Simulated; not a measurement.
# Excited configurations of Mn

How tightly is the outer electron of Mn held in higher orbitals? Ground state, ion and excited configurations are run in turn.

The numbers are computed with a radial shooting solver on a logarithmic mesh, Libxc functionals (Dirac Kohn-Sham, PBE, spin-unpolarised, spherical densities, point nucleus; open shells are shared between the two j in proportion to 2j + 1), except any that are marked as measured or tabulated.

## 1. Starting point

```
element       : manganese (Z = 25)
charge        : 0
electrons     : 25
configuration : [Ar] 3d5 4s2
```

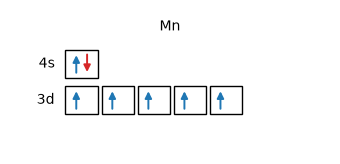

The shells outside the core, filled by Hund's rule for the drawing.

## 2. Ground configuration: [Ar] 3d5 4s2

The run's settings:

```text
Z 25
configuration [Ar] 3d5 4s2
relativity Dirac
functional pbe,pbe
spin unpolarised
j_filling average
nucleus point
c 137.035999084
```

## 3. The ion: [Ar] 3d5 4s1

Changes since step 2:

```diff
@@ -1,3 +1,3 @@
 Z 25
-configuration [Ar] 3d5 4s2
+configuration [Ar] 3d5 4s1
 relativity Dirac
```

## 4. Outer electron in 4p: [Ar] 3d5 4s1 4p1

Changes since step 3:

```diff
@@ -1,3 +1,3 @@
 Z 25
-configuration [Ar] 3d5 4s1
+configuration [Ar] 3d5 4s1 4p1
 relativity Dirac
```

## 5. Outer electron in 4d: [Ar] 3d5 4s1 4d1

Changes since step 4:

```diff
@@ -1,3 +1,3 @@
 Z 25
-configuration [Ar] 3d5 4s1 4p1
+configuration [Ar] 3d5 4s1 4d1
 relativity Dirac
```

## 6. Outer electron in 5s: [Ar] 3d5 4s1 5s1

Changes since step 5:

```diff
@@ -1,3 +1,3 @@
 Z 25
-configuration [Ar] 3d5 4s1 4d1
+configuration [Ar] 3d5 4s1 5s1
 relativity Dirac
```

## 7. Outer electron in 5p: [Ar] 3d5 4s1 5p1

Changes since step 6:

```diff
@@ -1,3 +1,3 @@
 Z 25
-configuration [Ar] 3d5 4s1 5s1
+configuration [Ar] 3d5 4s1 5p1
 relativity Dirac
```

## 8. Outer electron in 5d: [Ar] 3d5 4s1 5d1

Changes since step 7:

```diff
@@ -1,3 +1,3 @@
 Z 25
-configuration [Ar] 3d5 4s1 5p1
+configuration [Ar] 3d5 4s1 5d1
 relativity Dirac
```

## 9. Outer electron in 5f: [Ar] 3d5 4s1 5f1

Changes since step 8:

```diff
@@ -1,3 +1,3 @@
 Z 25
-configuration [Ar] 3d5 4s1 5d1
+configuration [Ar] 3d5 4s1 5f1
 relativity Dirac
```

## 10. Outer electron in 6p: [Ar] 3d5 4s1 6p1

Changes since step 9:

```diff
@@ -1,3 +1,3 @@
 Z 25
-configuration [Ar] 3d5 4s1 5f1
+configuration [Ar] 3d5 4s1 6p1
 relativity Dirac
```

## 11. Outer electron in 7s: [Ar] 3d5 4s1 7s1

Changes since step 10:

```diff
@@ -1,3 +1,3 @@
 Z 25
-configuration [Ar] 3d5 4s1 6p1
+configuration [Ar] 3d5 4s1 7s1
 relativity Dirac
```

## 12. Outer electron in 7d: [Ar] 3d5 4s1 7d1

Changes since step 11:

```diff
@@ -1,3 +1,3 @@
 Z 25
-configuration [Ar] 3d5 4s1 7s1
+configuration [Ar] 3d5 4s1 7d1
 relativity Dirac
```

What does the calculation give? Wanted: for each run, outer orbital; excitation; binding; n*; quantum defect; <r>.

The runs gave:

```tsv
outer orbital	excitation (eV)	binding (eV)	n*	quantum defect	<r> (bohr)
4p	3.857	4.559	1.727	2.273	4.261
4d	6.773	1.643	2.877	1.123	9.798
5s	5.864	2.553	2.309	2.691	8.416
5p	6.568	1.849	2.713	2.287	10.81
5d	7.375	1.042	3.614	1.386	18.40
5f	7.784	0.632	4.640	0.360	29.24
6p	7.359	1.058	3.586	2.414	19.93
7s	7.582	0.834	4.038	2.962	26.72
7d	7.927	0.489	5.274	1.726	43.82
```

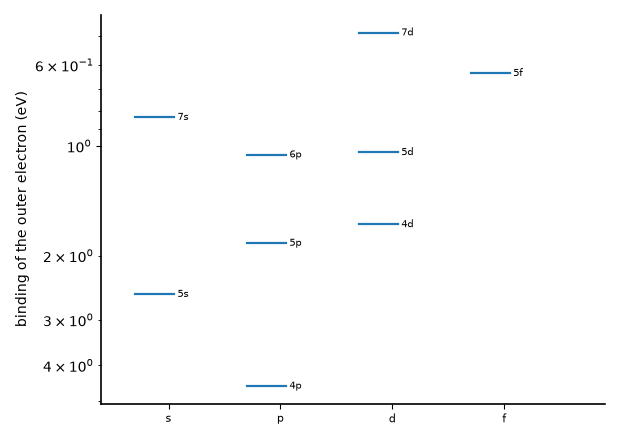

Term scheme by angular momentum, binding on a logarithmic scale.

What this shows: Binding is E(ion) − E, and n* = 1/√(2·binding) in atomic units. The Δ-SCF energy to the ion that was run is 8.416 eV (NIST's first ionisation energy, to the ion's ground state: 7.434 eV, measured). Mean quantum defects: p 2.32, d 1.41, s 2.83, f 0.36. They fall with l, since high-l orbitals stay out of the core. Self-interaction in the functional shifts them, so they are the method's values and not measured ones. Spin polarisation and multiplet splitting are left out, so open shells lie too high by an amount that depends on their filling.

**Sources of the measured values.**

From NIST: ionisation energy of Mn 7.43404 eV.

Cost: 11 timed runs behind this took 0.13 to 0.3 s of wall time each (median 0.17 s), on one thread (processor not recorded).
